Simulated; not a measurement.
**Re (P6_3/mmc): ballistic conductance**

Wanted: the ballistic conductance of Re (P6_3/mmc) along low-index directions, as a figure of merit for narrow wires.

Calculated with an electronic-structure code; plane-wave DFT, PBE, PAW files; ballistic transport by layer matching (Landauer), zero bias.

### 1. Starting point

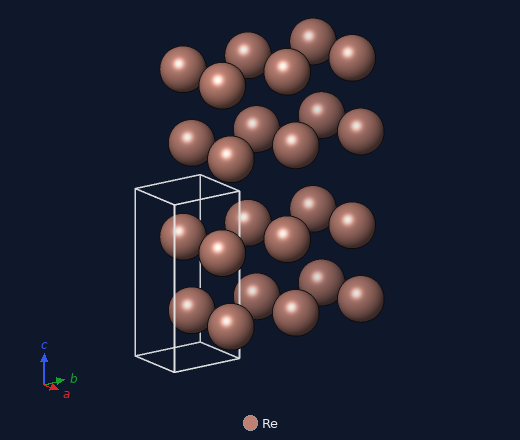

The cell as given, slightly off an axis (rhenium pink). 2×3×2 cells are drawn.

### 2. Ground state

A single point of the primitive cell comes first: the pressure and the density of states show where the cell and the Fermi level stand, and the states by energy give velocity sums over the whole Fermi surface.

The input, input.yaml:

```yaml
crystal:
  lattice:
    - [2.7608, 0.0, 0.0]
    - [-1.3804, 2.3909229348, 0.0]
    - [0.0, 0.0, 4.4582]
  atoms:
    - { symbol: Re, position: [0.3333333333, 0.6666666667, 0.25] }
    - { symbol: Re, position: [0.6666666667, 0.3333333333, 0.75] }
hamiltonian:
  xc: pbe
scf:
  occupations: { method: methfessel_paxton, width: 0.05 }
kpoints:
  mp_grid: { grid: [17, 17, 9] }
output:
  states_by_energy: { minimum_broadening: 0.025 }
  dos: { projected: false, e_range: [-8, 6], de: 0.05 }
  forces: true
  stress: true
  write_potential: true
  write_density: true
  volumetric_format: npy
  elf: true
```

Command:

```sh
$ dft run input.yaml --threads 4 --pin off --max-ram 15360MiB --backend cpu --events-out ev --progress --plain --runs-dir out
```

Numbers of over 12 decimals in the logs are rounded to 6 here.

Output:

```text
Engine: dft, aarch64-unknown-linux-gnu
Pseudopotentials: kind: paw
Pseudopotential: Re, paw, valence charge 15, recommended cutoff 420 eV (normal), Re.paw
Functional definition: PBE
  parameter kappa = 0.804
  parameter beta = 0.066725
  exchange = pbe_x(kappa = kappa, mu = beta*pi^2/3)
  correlation = pbe_c(beta = beta)
Crystal: 2 atoms, lattice volume = 29.428 Å³
Basis set: ecut = 420 eV, 573 PW (Γ), exchange–correlation on 40×40×60 points (8 copies of the dense FFT grid, shifted against one another)
Bands: 19, of which v1, the nominal top of the filled ones, is band 15 counted from 1 (14 counted from 0)
Symmetry: 24 space group operations
Space group: P63/mmc (ITA 194), of the structure as read, at distance tolerance 3.1e-5 Å
k-points: 165 of 2601
Non-local potential: Re, projectors of the file, l = 0: 3, l = 1: 2, l = 2: 2, l = 3: 1
PAW form: soft (Blöchl's): semilocal exchange-correlation on the pseudo side does not see the compensation charge
PAW one-centre angular grid: Re, 590 points (default); XC on 64 Gauss nodes
Initial density: superposition of atomic densities (neutral atoms: chi_scale 0, normalization atom), corrected by the library's trained network
Initial wavefunctions: pseudopotential atomic-orbital guess
Functional: x = pbe(κ = 0.804, μ = 0.219515), c = pbe(β = 0.066725)
SCF iter   1: F=—  HF=-21736.143206 eV  |F-HF|=—  |Δ(HF+E_count)|=         —  Δρ=7.91e-3  dr2=6.45e-3  ethr=1.77e-3  ⟨swp⟩=5.7  Hψ=14233  notcnv=0
preconditioner: auto → none  [metal: Δε(μ)=0.012 eV  Ē_g=6.104 eV  σ=0.050 eV  W_gap=0.20  n_scr=8 (ndim 8)  ℏωp=25.6 eV  f_vac=0.000  D(μ)=1.60/eV (n_scr^D=22)  sad-step TF]
SCF iter   2: F=—  HF=-21736.145604 eV  |F-HF|=—  |Δ(HF+E_count)|=   2.40e-3  S|Δr|=    0.00e0  Δρ=4.75e-3  dr2=2.48e-3  ethr=2.15e-5  ⟨swp⟩=1.4  Hψ=4726  notcnv=0
SCF iter   3: F=—  HF=-21736.146661 eV  |F-HF|=—  |Δ(HF+E_count)|=   1.06e-3  S|Δr|=    0.00e0  Δρ=2.56e-4  dr2=5.81e-6  ethr=8.26e-6  ⟨swp⟩=2.3  Hψ=4219  notcnv=0
SCF iter   4: F=—  HF=-21736.146622 eV  |F-HF|=—  |Δ(HF+E_count)|=   3.92e-5  S|Δr|=    0.00e0  Δρ=5.83e-5  dr2=6.07e-7  ethr=1.94e-8  ⟨swp⟩=2.0  Hψ=5229  notcnv=0
SCF iter   5: F=-21736.146621 eV  HF=-21736.146621 eV  |F-HF|=2.52e-9  |Δ(HF+E_count)|=   1.81e-7  S|Δr|=    0.00e0  Δρ=1.05e-5  dr2=1.55e-8  ethr=3.33e-10  ⟨swp⟩=9.2  Hψ=20991  notcnv=0
SCF 1 converged in 5 iterations: F = -21736.146621 eV  dr2 = 1.55e-8
  greatest PAW one-centre occupation: 1.000 electrons in one spin orbital (limit 2), on the Re atom at site 1 (counted from 0), in its partial waves of l = 0
NSCF: frozen V_eff on 8 k-points
SCF converged after 5 iterations
Stability not checked: this state was not tested for a lower state beside it, because cold or Methfessel-Paxton smearing, or corrected tetrahedra, fill the levels in a way that the test cannot read (fill_not_monotonic; see scf.lower_state_search)
Free energy (F): -21736.146621 eV
Harris-Foulkes:  -21736.146621 eV  (|F-HF|=2.52e-9)
Internal energy: -21736.146567 eV  (E = F + TS)
E sigma→0 (E₀):  -21736.146608 eV
Entropy (-TS):   -0.000054 eV (-0.027 meV/atom)
Fermi energy:    23.973358 eV
--- Per-component energies (eV) ---
  E_band       = -142.968707
  E_kinetic    = 1083.178346
  E_local      = -1515.002973  (includes V_loc(G=0)·N_el)
  E_nonlocal   = 96.772249
  E_hartree    = 543.888730
  E_xc         = -808.427005
  E_vxc        = -608.773601  (∫ρ·V_xc dr)
  E_paw        = -17317.960562  (= ΣΔE_a)
  E_vpaw       = -286.924185  (= ΣTr[D̂ρ^β])
  E_aug_tail   = -0.000151  (compensation charges beyond the density's cutoff)
  E_ewald      = -3818.595200
  E_smearing   = -0.000054  (= −TS)
  E_closure    = -0.000000  (closes the sum)
  Σ components = -21736.146621   (vs F -21736.146621, Δ=0.00e0)
--- Forces (eV/Å), atoms counted from 1 ---
  atom   1  Re    -0.00000000     0.00000000     0.00000000
  atom   2  Re     0.00000000    -0.00000000    -0.00000000
  max |Σ_I F_I| component: 4.63e-18 eV/Å
--- Stress (GPa, compression-positive) ---
        5.869518       0.000000       0.000000
        0.000000       5.869518      -0.000000
        0.000000      -0.000000       6.203781
  P = ⅓ Tr σ = 5.9809 GPa (59.809 kbar)
--- Band table (eV; the first three rows and the last of 165) ---
  k-point 0: bands = [... 11 lower, 22.4138, 22.4160, 23.2526, 23.2526, 24.1834, 24.1834, 24.5999, 27.3656]
  k-point 1: bands = [... 11 lower, 22.3403, 22.3403, 23.1589, 23.1589, 24.1795, 24.3931, 24.3931, 27.3836]
  k-point 2: bands = [... 11 lower, 22.2164, 22.2164, 22.9229, 22.9229, 23.2312, 24.9106, 24.9106, 27.3737]
  k-point 164: bands = [... 11 lower, 20.4388, 21.8034, 21.8548, 23.9260, 24.3218, 27.3352, 27.4646, 32.8305]
```

Run time: 86 s. Hardware: 4 threads of Arm Neoverse V2, shared host; peak memory 1.1 GiB.

The column dr2 measures how far the density is from self-consistency, as an energy; F and HF (Harris–Foulkes) agree once it is small.

Numbers from this step:

```yaml
free_energy: -21736.1466 eV
fermi_energy: 23.97 eV
pressure: 5.981 GPa
```

The density of states has structure finer than the step of the table below, so its rows give means over 0.5 eV, whole bins alone (the curve runs from -8 to 2.6 eV). Peaks (eV: height): -5.15: 2.56, -4.20: 2.88, -3.30: 2.89, -2.20: 3.62, -0.75: 3.45, 0.30: 1.61.

Cut short of the highest computed levels, where the bands run out. Density of states against energy, zero at the Fermi level; means over each step:

| energy (eV) | density of states (states/eV a cell) |
| --- | --- |
| -7.5 | 0.253 |
| -7.0 | 0.352 |
| -6.5 | 1.02 |
| -6.0 | 1.48 |
| -5.5 | 1.93 |
| -5.0 | 1.93 |
| -4.5 | 1.44 |
| -4.0 | 2.01 |
| -3.5 | 2.32 |
| -3.0 | 1.88 |
| -2.5 | 1.40 |
| -2.0 | 2.86 |
| -1.5 | 2.50 |
| -1.0 | 2.72 |
| -0.5 | 2.58 |
| 0.0 | 1.51 |
| 0.5 | 1.38 |
| 1.0 | 1.20 |
| 1.5 | 1.13 |
| 2.0 | 1.18 |

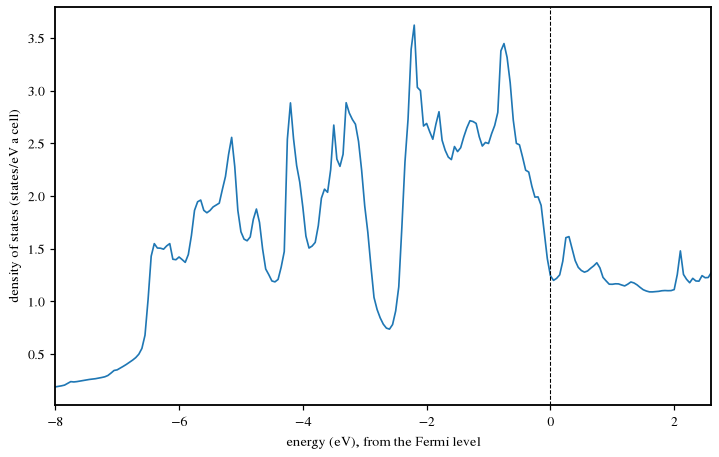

Density of states against energy.

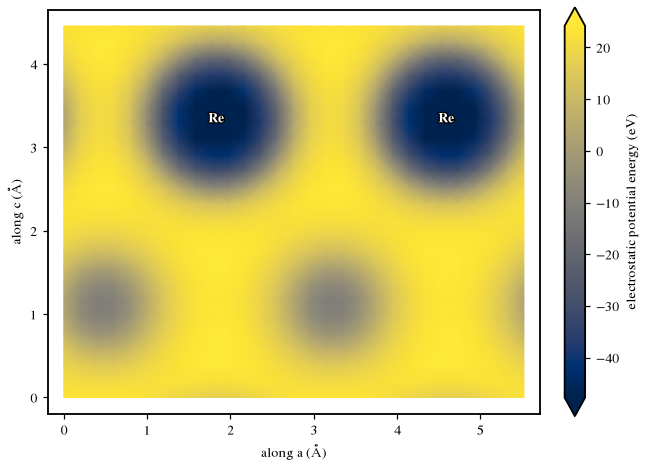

Electrostatic potential energy in the ac plane at fractional y = 0.333, with atoms of Re within 0.2 Å of it. With pseudopotentials it is smooth inside the atoms' cores, unlike the true potential.

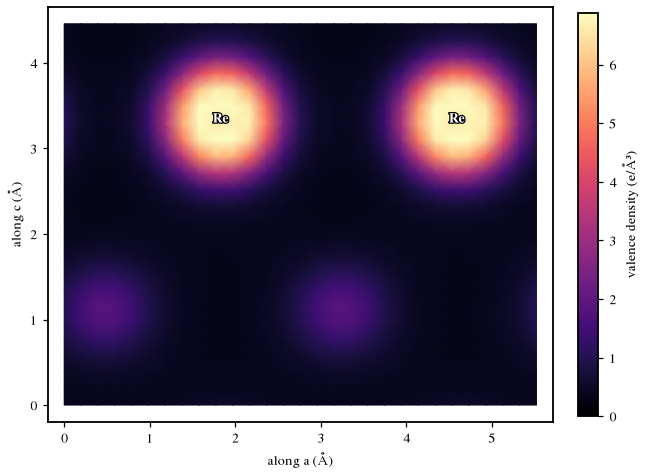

Valence density in the ac plane at fractional y = 0.333, with atoms of Re within 0.2 Å of it. It is the smooth field of the valence electrons, not physical close to the nuclei.

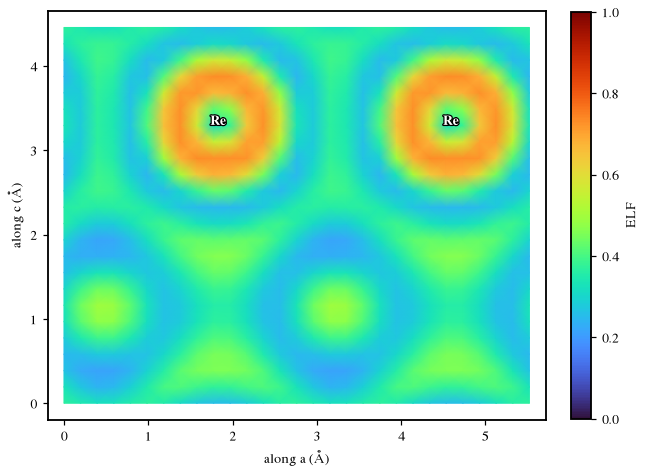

ELF in the ac plane at fractional y = 0.333, with atoms of Re within 0.2 Å of it. It is the smooth field of the valence electrons, not physical close to the nuclei.

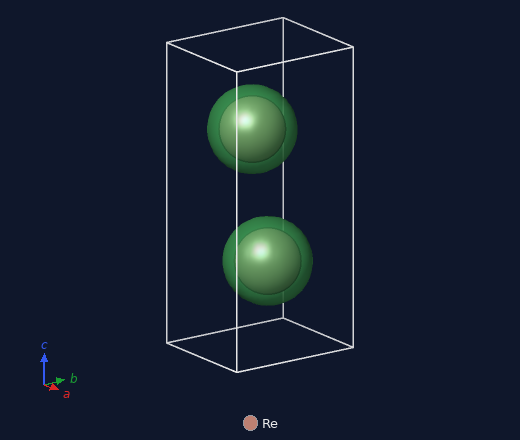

Surface of ELF = 0.66.

The pressure of 6.0 GPa shows that this functional would expand the cell, by an amount that the stiffness sets; the lattice is kept as given.

### 3. Current along the normal of (001)

The cell is set up so that its first two vectors span the (001) plane. A perfect crystal passes every channel, so the count of right-moving states at the Fermi level is the result. The mesh across the current, 34×34, is finer than the density's, because channels open and close sharply across the zone. Energies from -0.27 to 0.27 eV in steps of 0.036 eV cover the slope of the Fermi function at 300 K, so the program can form a conductance.

The input, input.yaml:

```yaml
crystal:
  lattice:
    - [2.7608, 0.0, 0.0]
    - [-1.3804, 2.3909229348, 0.0]
    - [0.0, 0.0, 4.4582]
  atoms:
    - { symbol: Re, position: [0.6666666667, 0.3333333333, 0.25] }
    - { symbol: Re, position: [0.3333333333, 0.6666666667, 0.75] }
hamiltonian:
  xc: pbe
scf:
  occupations: { method: methfessel_paxton, width: 0.05 }
kpoints:
  mp_grid: { grid: [16, 16, 9] }
output:
  transmission:
    leads: [[0, 0]]
    kmesh: [34, 34]
    e_range: [-0.27, 0.27]
    de: 0.036
```

Output:

```text
[...]
Crystal: 2 atoms, lattice volume = 29.428 Å³
Basis set: ecut = 420 eV, 573 PW (Γ)
Bands: 19, of which v1, the nominal top of the filled ones, is band 15 counted from 1 (14 counted from 0)
Symmetry: 24 space group operations
[...]
k-points: 150 of 2304
[...]
SCF iter   1: F=—  HF=-21736.141965 eV  |F-HF|=—  |Δ(HF+E_count)|=         —  Δρ=7.94e-3  dr2=6.56e-3  ethr=1.77e-3  ⟨swp⟩=5.6  Hψ=12854  notcnv=0
[...]
SCF iter   5: F=-21736.145428 eV  HF=-21736.145428 eV  |F-HF|=1.47e-9  |Δ(HF+E_count)|=   1.14e-7  S|Δr|=    0.00e0  Δρ=1.17e-5  dr2=1.90e-8  ethr=3.33e-10  ⟨swp⟩=4.2  Hψ=9033  notcnv=0
SCF 1 converged in 5 iterations: F = -21736.145428 eV  dr2 = 1.90e-8
[...]
transmission: 96 of 912 steps passed
transmission: 184 of 912 steps passed
[...]
transmission: 912 of 912 steps passed
SCF converged after 5 iterations
[...]
Free energy (F): -21736.145428 eV
[...]
Internal energy: -21736.145015 eV  (E = F + TS)
E sigma→0 (E₀):  -21736.145325 eV
Entropy (-TS):   -0.000414 eV (-0.207 meV/atom)
Fermi energy:    23.959739 eV
[...]
--- Band table (eV; the first three rows and the last of 150) ---
  k-point 0: bands = [... 11 lower, 22.4138, 22.4142, 23.2526, 23.2526, 24.1813, 24.1813, 24.5989, 27.3635]
  k-point 1: bands = [... 11 lower, 22.3402, 22.3402, 23.1589, 23.1589, 24.1785, 24.3911, 24.3911, 27.3815]
  k-point 2: bands = [... 11 lower, 22.2162, 22.2162, 22.9227, 22.9227, 23.2298, 24.9087, 24.9087, 27.3718]
  k-point 149: bands = [... 11 lower, 20.4476, 21.7719, 21.8802, 23.8867, 24.2956, 27.3291, 27.5026, 32.7087]
--- Transmission ---
  basis      : 55 plane waves across, 8 finite elements along
  points     : 114, standing for a mesh of 34 x 34
  filling    : by the input's occupations and mesh, since the crystals that have channels conduct as metals do. If one of these is a semiconductor, that mesh has misplaced its level
  energies   : 16 from -0.270000 to 0.270000 eV about the Fermi level, 0.036000 eV apart; the leads are filled to 0.000000 eV, and channels, transmission and decay are at 0.018000 eV
  crystal 0  : Re2, at the sites [0, 0], period 4.4582 Å: whole cells are its period
    offset         : up to 0.0000 Å between an atom of the period and one for which it stands
    filled         : 18.4 meV under the level at which it is neutral
    channels       : 1.306228e0 a spin
    conductance    : 1.5465e15 S/m² at 300 K; may be off by some 0.0 % by where its bands' edges are placed, 3.3 % from the k-mesh, 0.5 % from the distance to neutral
    slowest decay  : 0.0454 /Å at (0.1176, 0.0882)
```

Run time: 26 s. Hardware: 4 threads; peak memory 0.34 GiB; 67 s of CPU time.

Numbers from this step:

```yaml
free_energy: -21736.1454 eV
energy_at_zero_smearing: -21736.1453 eV
fermi_energy: 23.96 eV
cell_area: 6.601 Å²
ballistic_conductance_of_the_lead: 1.55e15 S/m²
estimated_errors_of_the_lead_s_conductance: 0, 3.3, 0.5 % (band edges, k-mesh, distance from neutral)
lead_conductance_per_cell: 1.318 G₀
```

Per spin. Open channels, zone mean, lead against energy, zero at the Fermi level:

| energy (eV) | open channels, zone mean, lead |
| --- | --- |
| -0.270 | 1.42 |
| -0.234 | 1.38 |
| -0.198 | 1.31 |
| -0.162 | 1.31 |
| -0.126 | 1.37 |
| -0.090 | 1.32 |
| -0.054 | 1.35 |
| -0.018 | 1.32 |
| 0.018 | 1.31 |
| 0.054 | 1.28 |
| 0.090 | 1.30 |
| 0.126 | 1.28 |
| 0.162 | 1.29 |
| 0.198 | 1.35 |
| 0.234 | 1.29 |
| 0.270 | 1.31 |

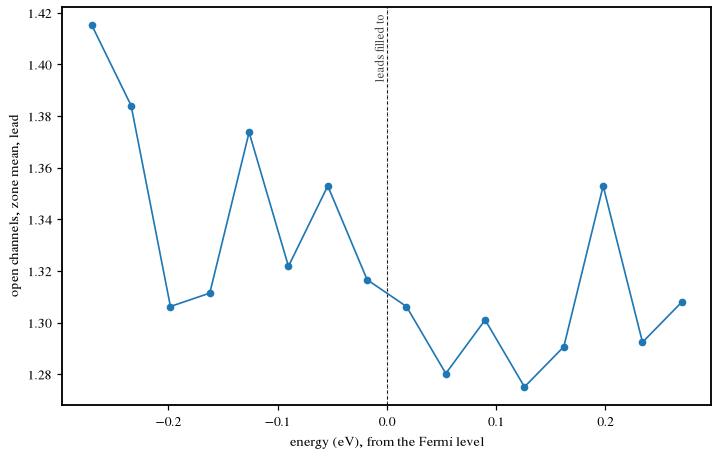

Open channels, zone mean, lead, plotted against energy.

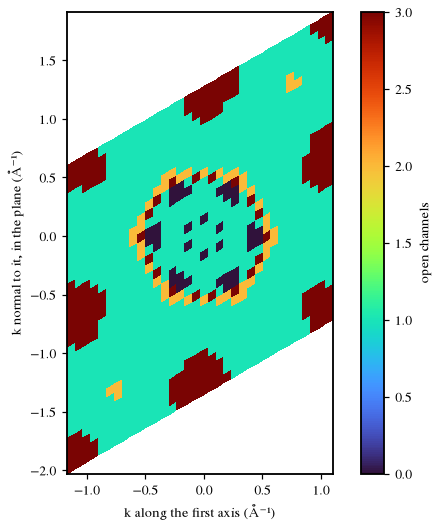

Open channels over k1 and k2. At -0.0180 eV from the Fermi level (the log's summary may quote the solved energy on the other side of it).

K parallel (0, 0); listed up to 1.5 Å⁻¹. Table of Im kz of the slowest decaying states by energy, zero at the Fermi level:

| energy (eV) | decay 1 (Å⁻¹) | decay 2 (Å⁻¹) | decay 3 (Å⁻¹) | decay 4 (Å⁻¹) |
| --- | --- | --- | --- | --- |
| -0.270 | 0.211 | 0.300 | 0.507 | 1.47 |
| -0.234 | 0.205 | 0.309 | 0.512 | 1.47 |
| -0.198 | 0.198 | 0.318 | 0.518 | 1.47 |
| -0.162 | 0.191 | 0.327 | 0.523 | 1.46 |
| -0.126 | 0.183 | 0.335 | 0.528 | 1.46 |
| -0.090 | 0.174 | 0.343 | 0.533 | 1.46 |
| -0.054 | 0.165 | 0.350 | 0.539 | 1.45 |
| -0.018 | 0.155 | 0.357 | 0.544 | 1.45 |
| 0.018 | 0.144 | 0.364 | 0.548 | 1.45 |
| 0.054 | 0.131 | 0.370 | 0.553 | 1.44 |
| 0.090 | 0.117 | 0.376 | 0.558 | 1.44 |
| 0.126 | 0.101 | 0.381 | 0.563 | 1.44 |
| 0.162 | 0.0798 | 0.387 | 0.567 | 1.43 |
| 0.198 | 0.0504 | 0.392 | 0.572 | 1.43 |
| 0.234 | 0.397 | 0.576 | 1.43 | - |
| 0.270 | 0.401 | 0.581 | 1.42 | - |

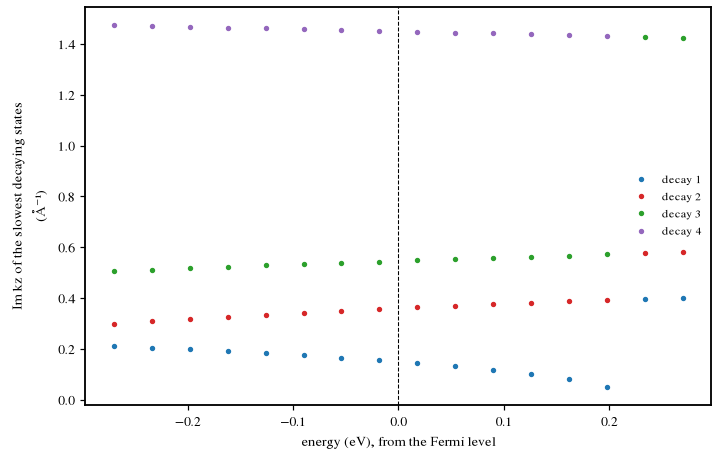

Im kz of the slowest decaying states, plotted against energy.

The program's largest error estimate for it is 3.3 %, from the k-mesh.

By hand: G/A = G0 N/A = 7.748×10⁻⁵ S × 1.318 / 6.601×10⁻²⁰ m² = 1.55×10¹⁵ S/m², with N the thermal mean of the channels per spin.

(Part 1 of 3 ends here.)

[Logs are printed without paths, hosts, clocks, repeated set-up lines and the standing remarks that a program may print on its own settings, such as how far it seeks lower states.]

[Hosts, paths, dates, database ids (printed as entryN), source tags and the programs' standing remarks are cut or masked in the printed files.]
